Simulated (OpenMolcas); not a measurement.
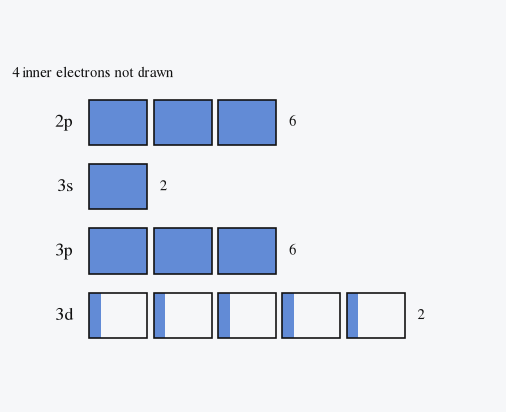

The outer shells of the leading configuration of the lowest level: a box for each of the 2l + 1 orbitals, shaded by the share of the shell that is filled, with the electron count at the right.

**Multiconfigurational calculation for V³⁺**

- system: V³⁺, among 6 point charges of −0.8 e at 2.01 Å, octahedron (Oh), whose field is part of the energies.
- method: state-averaged CASSCF, active space 2 electrons in the shell 3d, basis ANO-RCC-VDZP, DKH2 scalar Hamiltonian, spin-orbit coupling by RASSI with atomic mean-field integrals (OpenMolcas)

**Input file**
```
&GATEWAY
Coord
1

V 0.0 0.0 0.0
Basis=ANO-RCC-VDZP
Group=XYZ
NoMove
AngMom=0.0 0.0 0.0
AMFI
XField
3 Angstrom 0
2.010000 0.000000 0.000000 -0.800000
0.000000 2.010000 0.000000 -0.800000
0.000000 0.000000 2.010000 -0.800000
&SEWARD
&RASSCF
FileOrb=start.orb
Symmetry=1
Spin=3
nActEl=2 0 0
Inactive=3 6
Ras2=5 0
CIRoot=10 10 1
SDav=10
CIMx=300
Iter=120 100
PrWF=0.3
OrbListing=Nothing
MaxOrb=0
>>> COPY $Project.JobIph JOB001
&RASSCF
FileOrb=start.orb
Symmetry=1
Spin=1
nActEl=2 0 0
Inactive=3 6
Ras2=5 0
CIRoot=15 15 1
SDav=15
CIMx=300
Iter=120 100
PrWF=0.3
OrbListing=Nothing
MaxOrb=0
>>> COPY $Project.JobIph JOB002
&RASSI
NrOfJobIphs=2 10 15
1 2 3 4 5 6 7 8 9 10
1 2 3 4 5 6 7 8 9 10 11 12 13 14 15
IphNames
JOB001
JOB002
EJob
SpinOrbit
DIPRint=1.0
SOCoupling=1000.0
Subsets=2
Property=9
'ANGMOM' 1 'ANGMOM' 2 'ANGMOM' 3 'MLTPL  1' 1 'MLTPL  1' 2 'MLTPL  1' 3
'AMFI' 1 'AMFI' 2 'AMFI' 3
SOProperty=3
'ANGMOM' 1 'ANGMOM' 2 'ANGMOM' 3
```

The file start.orb holds starting orbitals from an earlier step. A driver script formed the levels outside the program, from RASSI's spin-orbit matrix and the active-space energies, averaged over the components of each term or state.

Run as:
```bash
OMP_NUM_THREADS=1 MOLCAS_MEM=1689 MOLCAS_PROJECT=a pymolcas a.inp > a.log  # once for each step of the input, in one work folder
```

**Output (extracts)**
```
--- SEWARD ---
Basis set label: V.ANO-RCC...5S4P2D1F.

      Electronic valence basis set:
      ------------------
      Associated Effective Charge  23.000000 au
      Associated Actual Charge     23.000000 au
      Nuclear Model: Point charge

      Shell  nPrim  nBasis  Cartesian Spherical Contaminant
         s      21       5        X
         p      15       4        X
         d      10       2                 X
         f       6       1                 X
                  Relativistic Douglas-Kroll-Hess integrals:
                    - DKH order of Hamiltonian: 2
                    - DKH order of Properties : 0
                  Atomic mean-field integrals
--- RASSCF ---
Wave function specifications:
      -----------------------------

      Number of closed shell electrons          18
      Number of electrons in active shells       2
      Max number of holes in RAS1 space          0
      Max nr of electrons in RAS3 space          0
      Number of inactive orbitals                9
      Number of active orbitals                  5
      Number of secondary orbitals              20
      Spin quantum number                      1.0
      State symmetry                             1
Orbital specifications:
      -----------------------

      Symmetry species                           1   2
                                                ag  au
      Frozen orbitals                            0   0
      Inactive orbitals                          3   6
      Active orbitals                            5   0
      RAS1 orbitals                              0   0
      RAS2 orbitals                              5   0
      RAS3 orbitals                              0   0
      Secondary orbitals                         7  13
      Deleted orbitals                           0   0
      Number of basis functions                 15  19
      Number of CSFs                            10
      Number of root(s) required                10
      Iter CI   SX   CI       RASSCF       Energy    max ROT     max BLB   max BLB  Level Ln srch  Step   QN
          iter iter root      energy       change     param      element    value   shift minimum  type update
 Nr of preliminary CI iterations:   1
        1   1    5    0  -949.97905099    0.00E+00  -2.41E-01*   5  11 2 -3.25E-01*  0.16   0.00    SX    NO
        2   1    5    0  -950.14252559   -1.63E-01*  2.03E-02    6  12 2  1.16E-01*  0.35   0.00    SX    NO
        3   1    4    0  -950.14812145   -5.60E-03*  9.91E-03    2  11 2  9.25E-03*  0.32   0.00    SX    NO
        4   1    4    0  -950.14831985   -1.98E-04* -7.47E-04    4  10 2  4.39E-03*  0.32   0.00    SX    NO
        5   1    4    0  -950.14832797   -8.13E-06*  3.51E-04    2  11 2  3.79E-04*  0.32   0.89    QN   YES
        6   1    3    0  -950.14832831   -3.37E-07* -4.52E-05    4  10 2  3.04E-05   0.32   1.09    QN   YES
        7   1    3    0  -950.14832831   -4.41E-09  -1.23E-06    6   9 2 -4.10E-06   0.32   1.04    QN   YES
      Convergence after  7 iterations
        8   1    3    0  -950.14832831   -1.81E-11  -1.23E-06    6   9 2 -6.05E-07   0.32   1.04    QN   YES
      Natural orbitals and occupation numbers for root  1
      sym 1:   0.939864   0.060136   0.060136   0.939864  -0.000000
      Natural orbitals and occupation numbers for root  2
      sym 1:   0.936329   0.936329   0.000000   0.063671   0.063671
      Natural orbitals and occupation numbers for root  3
      sym 1:   0.152843   0.847157   0.000000   0.847157   0.152843
::    RASSCF root number  1 Total energy:   -950.17699217
::    RASSCF root number  2 Total energy:   -950.17699217
::    RASSCF root number  3 Total energy:   -950.17699217
::    RASSCF root number  4 Total energy:   -950.16870281
::    RASSCF root number  5 Total energy:   -950.16870281
::    RASSCF root number  6 Total energy:   -950.16870281
::    RASSCF root number  7 Total energy:   -950.15852191
::    RASSCF root number  8 Total energy:   -950.09589210
::    RASSCF root number  9 Total energy:   -950.09589210
::    RASSCF root number 10 Total energy:   -950.09589210
--- RASSCF ---
Wave function specifications:
      -----------------------------

      Number of closed shell electrons          18
      Number of electrons in active shells       2
      Max number of holes in RAS1 space          0
      Max nr of electrons in RAS3 space          0
      Number of inactive orbitals                9
      Number of active orbitals                  5
      Number of secondary orbitals              20
      Spin quantum number                      0.0
      State symmetry                             1
Orbital specifications:
      -----------------------

      Symmetry species                           1   2
                                                ag  au
      Frozen orbitals                            0   0
      Inactive orbitals                          3   6
      Active orbitals                            5   0
      RAS1 orbitals                              0   0
      RAS2 orbitals                              5   0
      RAS3 orbitals                              0   0
      Secondary orbitals                         7  13
      Deleted orbitals                           0   0
      Number of basis functions                 15  19
      Number of CSFs                            15
      Number of root(s) required                15
      Iter CI   SX   CI       RASSCF       Energy    max ROT     max BLB   max BLB  Level Ln srch  Step   QN
          iter iter root      energy       change     param      element    value   shift minimum  type update
 Nr of preliminary CI iterations:   1
        1   1    3    0  -950.07583289    0.00E+00   1.67E-02    4  11 1 -6.89E-03*  0.32   0.00    SX    NO
        2   1    4    0  -950.07643388   -6.01E-04* -8.79E-04    6  12 2 -7.23E-03*  0.31   0.00    SX    NO
        3   1    4    0  -950.07645852   -2.46E-05*  6.94E-04    3  10 2 -5.48E-04*  0.31   0.00    SX    NO
        4   1    4    0  -950.07645960   -1.08E-06* -3.61E-05    6  12 2 -2.98E-04*  0.31   0.00    SX    NO
        5   1    3    0  -950.07645965   -4.87E-08* -3.20E-05    3  10 2 -2.35E-05   0.31   1.04    QN   YES
        6   1    2    0  -950.07645965   -2.32E-09   5.49E-07    6   9 2  1.26E-06   0.31   1.02    QN   YES
      Convergence after  6 iterations
        7   1    2    0  -950.07645965   -3.98E-12   5.49E-07    6   9 2  2.05E-07   0.31   1.02    QN   YES
      Natural orbitals and occupation numbers for root  1
      sym 1:   0.714695   0.438196   0.007099   0.589748   0.250262
      Natural orbitals and occupation numbers for root  2
      sym 1:   0.409316   0.615324   0.255876   0.714109   0.005375
      Natural orbitals and occupation numbers for root  3
      sym 1:   0.584992   0.738590   0.013813   0.451292   0.211313
::    RASSCF root number  1 Total energy:   -950.11200137
::    RASSCF root number  2 Total energy:   -950.11200137
::    RASSCF root number  3 Total energy:   -950.11200137
::    RASSCF root number  4 Total energy:   -950.10833780
::    RASSCF root number  5 Total energy:   -950.10833780
::    RASSCF root number  6 Total energy:   -950.07768932
::    RASSCF root number  7 Total energy:   -950.07768932
::    RASSCF root number  8 Total energy:   -950.07768932
::    RASSCF root number  9 Total energy:   -950.07221134
::    RASSCF root number 10 Total energy:   -950.07221134
::    RASSCF root number 11 Total energy:   -950.07221134
::    RASSCF root number 12 Total energy:   -950.07089572
::    RASSCF root number 13 Total energy:   -950.07031951
::    RASSCF root number 14 Total energy:   -950.07031951
::    RASSCF root number 15 Total energy:   -949.93297838
--- RASSI ---
SPIN-FREE ENERGIES:
  (Shifted by EMIN (a.u.) =       -950.1769921680)

 SF State       Relative EMIN(au)   Rel lowest level(eV)    D:o, cm**(-1)      L_eff

     1             0.0000000000        0.0000000000              0.0000         3.0
     2             0.0000000000        0.0000000000              0.0000         3.0
     3             0.0000000000        0.0000000000              0.0000         3.0
     4             0.0082893627        0.2255650514           1819.3048         3.0
     5             0.0082893627        0.2255650514           1819.3048         3.0
     6             0.0082893627        0.2255650514           1819.3048         3.0
     7             0.0184702599        0.5026013765           4053.7535         3.0
    11             0.0649907957        1.7684896450          14263.8309         2.1
    12             0.0649907957        1.7684896450          14263.8309         2.1
    13             0.0649907957        1.7684896450          14263.8309         2.1
    14             0.0686543721        1.8681806366          15067.8930         2.2
    15             0.0686543721        1.8681806366          15067.8930         2.2
    10             0.0811000652        2.2068451979          17799.4069         1.0
     8             0.0811000652        2.2068451979          17799.4069         1.0
     9             0.0811000652        2.2068451979          17799.4069         1.0
    16             0.0993028529        2.7021682866          21794.4570         4.0
    17             0.0993028529        2.7021682866          21794.4570         4.0
    18             0.0993028529        2.7021682866          21794.4570         4.0
    19             0.1047808267        2.8512315475          22996.7333         4.0
    20             0.1047808267        2.8512315475          22996.7333         4.0
    21             0.1047808267        2.8512315475          22996.7333         4.0
    22             0.1060964476        2.8870314159          23285.4787         4.0
    23             0.1066726584        2.9027109107          23411.9424         3.9
    24             0.1066726584        2.9027109107          23411.9424         3.9
    25             0.2440137908        6.6399535103          53554.8368         0.1
     Dipole printing threshold changed to   1.00000000E+00
Eigenvalues of complex Hamiltonian:
   -----------------------------------
  (Shifted by EMIN (a.u.) =       -950.1769921680)

 SO State       Relative EMIN(au)   Rel lowest level(eV)    D:o, cm**(-1)     J-value

     1            -0.0010446534        0.0000000000              0.0000         2.2
     2            -0.0010446534        0.0000000000              0.0000         1.8
     3            -0.0008516412        0.0052521313             42.3613         2.2
     4            -0.0008516412        0.0052521313             42.3613         2.2
     5            -0.0008516412        0.0052521313             42.3613         2.0
     6             0.0006134735        0.0451199311            363.9168         3.0
     7             0.0006134735        0.0451199311            363.9168         3.0
     8             0.0006134735        0.0451199311            363.9168         2.4
     9             0.0014567945        0.0680678644            549.0044         3.2
    10             0.0078017506        0.2407229176           1941.5613         2.4
    11             0.0079401716        0.2444895450           1971.9412         2.4
    12             0.0079401716        0.2444895450           1971.9412         2.4
    13             0.0079401716        0.2444895450           1971.9412         2.4
    14             0.0086432245        0.2636205885           2126.2434         3.0
    15             0.0086432245        0.2636205885           2126.2434         2.4
    16             0.0086432245        0.2636205885           2126.2434         3.0
    17             0.0088048281        0.2680180458           2161.7113         2.7
    18             0.0088048281        0.2680180458           2161.7113         3.1
    19             0.0186421790        0.5357060010           4320.7603         2.7
    20             0.0186421790        0.5357060010           4320.7603         2.9
    21             0.0186421790        0.5357060010           4320.7603         2.7
    22             0.0649213911        1.7950275169          14477.8733         1.8
    23             0.0649213911        1.7950275169          14477.8733         1.3
    24             0.0649213911        1.7950275169          14477.8733         1.7
    25             0.0685285786        1.8931840891          15269.5595         2.0
    26             0.0685285786        1.8931840891          15269.5595         1.5
    27             0.0800863951        2.2076882982          17806.2070         0.0
    28             0.0806108708        2.2219600098          17921.3161         1.0
    29             0.0806108708        2.2219600098          17921.3161         0.6
    30             0.0806108708        2.2219600098          17921.3161         0.6
    31             0.0816966104        2.2515044894          18159.6084         1.0
    32             0.0816966104        2.2515044894          18159.6084         1.8
    33             0.0816966104        2.2515044894          18159.6084         1.8
    34             0.0817371496        2.2526076148          18168.5057         1.3
    35             0.0817371496        2.2526076148          18168.5057         1.8
    36             0.0993170133        2.7309800778          22026.8398         3.0
    37             0.0993170133        2.7309800778          22026.8398         3.4
    38             0.0993170133        2.7309800778          22026.8398         3.0
    39             0.1047902979        2.8799157390          23228.0869         1.6
    40             0.1047902979        2.8799157390          23228.0869         3.8
    41             0.1047902979        2.8799157390          23228.0869         3.8
Weights of the five most important spin-orbit-free states for each spin-orbit state.

 SO State  Total energy (au)           Spin-free states, spin, and weights
 -------------------------------------------------------------------------------------------------------
    1        -0.001045       3 1.0  0.6404    1 1.0  0.1680    2 1.0  0.1620    6 1.0  0.0146    5 1.0  0.0146
    2        -0.001045       2 1.0  0.4849    1 1.0  0.4789    4 1.0  0.0194    3 1.0  0.0065    5 1.0  0.0050
    3        -0.000852       3 1.0  0.4922    1 1.0  0.4910    4 1.0  0.0060    5 1.0  0.0059    2 1.0  0.0045
    4        -0.000852       2 1.0  0.4904    3 1.0  0.4884    1 1.0  0.0089    4 1.0  0.0060    6 1.0  0.0059
    5        -0.000852       2 1.0  0.4929    1 1.0  0.4877    3 1.0  0.0071    5 1.0  0.0060    6 1.0  0.0060
    6         0.000613       3 1.0  0.4919    2 1.0  0.2908    1 1.0  0.2030    4 1.0  0.0071    6 1.0  0.0042
    7         0.000613       3 1.0  0.4922    1 1.0  0.2915    2 1.0  0.2021    4 1.0  0.0071    5 1.0  0.0042
    8         0.000613       2 1.0  0.4929    1 1.0  0.4912    6 1.0  0.0071    5 1.0  0.0070    3 1.0  0.0017
    9         0.001457       1 1.0  0.3333    2 1.0  0.3333    3 1.0  0.3333   22 0.0  0.0001   10 1.0  0.0000
   10         0.007802       4 1.0  0.3333    5 1.0  0.3333    6 1.0  0.3333    3 1.0  0.0000    2 1.0  0.0000
   11         0.007940       6 1.0  0.4848    5 1.0  0.4844    7 1.0  0.0173    2 1.0  0.0060    1 1.0  0.0060
   12         0.007940       4 1.0  0.4844    6 1.0  0.4817    7 1.0  0.0173    3 1.0  0.0060    2 1.0  0.0059
```

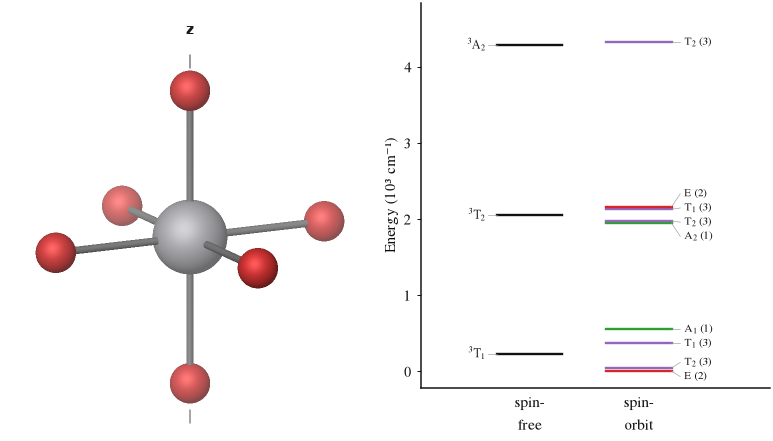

V³⁺ (3d²) among 6 point charges of −0.8 e at 2.01 Å, arranged as: octahedron (Oh), with its levels. Labels give the representation in O, Td, D4 or D3 as the site allows (double group for half-integer spin) where it could be assigned and, in brackets, the degeneracy; spin-free states, where drawn, share the zero of the spin-orbit levels. The ground level is E, doubly degenerate, 100 % from states of spin multiplicity 3. Its principal g values are all close to zero. The next level lies at 42 cm⁻¹ (T₂). The lowest spin-free state is ³T₁, from the free-ion F term; of the same spin there follow at 1,820 cm⁻¹ (³T₂) and 4,050 cm⁻¹ (³A₂) above it. A ligand-field fit to the spin-free states gives |10Dq| = 2,260 cm⁻¹, B = 1,090 and C = 4,040 cm⁻¹ (rms misfit 40 cm⁻¹).

**Key numbers**

- outcome: converged
- energy of the lowest spin-free term: −950.17699 hartree
- energy of the lowest spin-orbit level: −950.17804 hartree
- largest spread among components of a term: 0.0 cm⁻¹
- hardware: 1 thread of AMD EPYC (Zen 5), 128 GiB of memory available, shared host
- wall time: 3.1 s

**Remarks**

Without dynamic correlation the splittings between terms come out too large, often by 20 to 50 %. Limits: point charges lack covalency, field too small at true ligand charges.
